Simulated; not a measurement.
# EuPd2: the cost of one run

Computed with an electronic-structure code (DFT PBE+U (U_eff = 6 eV on Eu 4f), scalar-relativistic, plane waves, PAW, unless a step's input says otherwise).

**1. The structure to begin with**

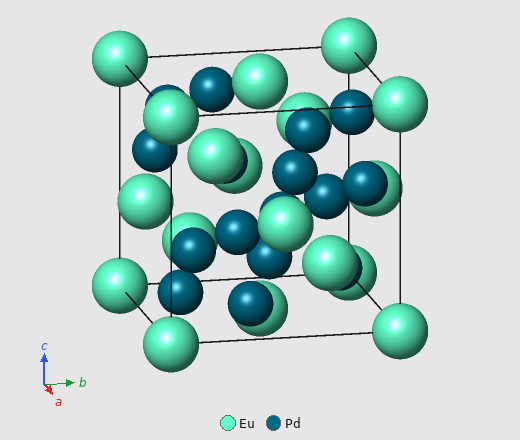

The starting structure, seen slightly off an axis (europium green, palladium blue). Atoms on the faces are drawn again on the opposite ones. The cell drawn here is the conventional one.

Structure file:

```cif
data_structure
_symmetry_space_group_name_H-M 'Fd-3m:1'
_symmetry_Int_Tables_number 227
_cell_length_a 7.8839
_cell_length_b 7.8839
_cell_length_c 7.8839
_cell_angle_alpha 90.000
_cell_angle_beta 90.000
_cell_angle_gamma 90.000
_cell_volume 490.03
loop_
_atom_site_label
_atom_site_type_symbol
_atom_site_symmetry_multiplicity
_atom_site_Wyckoff_symbol
_atom_site_fract_x
_atom_site_fract_y
_atom_site_fract_z
_atom_site_occupancy
Eu1 Eu 8 b 0.25000 0.75000 0.25000 1
Pd1 Pd 16 c 0.87500 0.87500 0.12500 1
```

This cell comes from an earlier session at PBE+U (U_eff = 6 eV on Eu 4f): 20.418 Å³/atom at -0.11 GPa, on a 10×10×10 mesh.

**2. Coarse mesh, to find the state of the open shells**

Contents of input.yaml:

```yaml
crystal:
  lattice:
    - [0.0, 3.9419543716, 3.9419543716]
    - [3.9419543716, 0.0, 3.9419543716]
    - [3.9419543716, 3.9419543716, 0.0]
  atoms:
    - { symbol: Eu, position: [0.25, 0.25, 0.25], spin: 7.0 }
    - { symbol: Eu, position: [0.0, 0.0, 0.0], spin: -7.0 }
    - { symbol: Pd, position: [0.625, 0.625, 0.125] }
    - { symbol: Pd, position: [0.625, 0.125, 0.625] }
    - { symbol: Pd, position: [0.625, 0.625, 0.625] }
    - { symbol: Pd, position: [0.125, 0.625, 0.625] }
basis:
  ecutwfc: 420
  ecutrho_ratio: 4
kpoints:
  mp_grid: { grid: [3, 3, 3] }
hamiltonian:
  xc: pbe
  hubbard: { sites: [{ species: Eu, l: f, u_eff: 6.0 }] }
scf:
  occupations: { method: gaussian, width: 0.05 }
output:
  forces: true
  stress: true
  eigenvalues: true
  populations: true
  hubbard: { sites: [{ species: Eu, l: f }] }
magnetization:
  spin_polarized: true
```

Command:

```bash
$ dft run input.yaml --threads 4 --pin off --max-ram 10240MiB --backend cpu --events-out ev --progress --plain --runs-dir out
```

**Question.** How long does this run take on 4 threads of Intel Xeon at 2.70GHz, shared host, and how much memory does it need?

About 15 s, with a peak of 0.68 GiB.
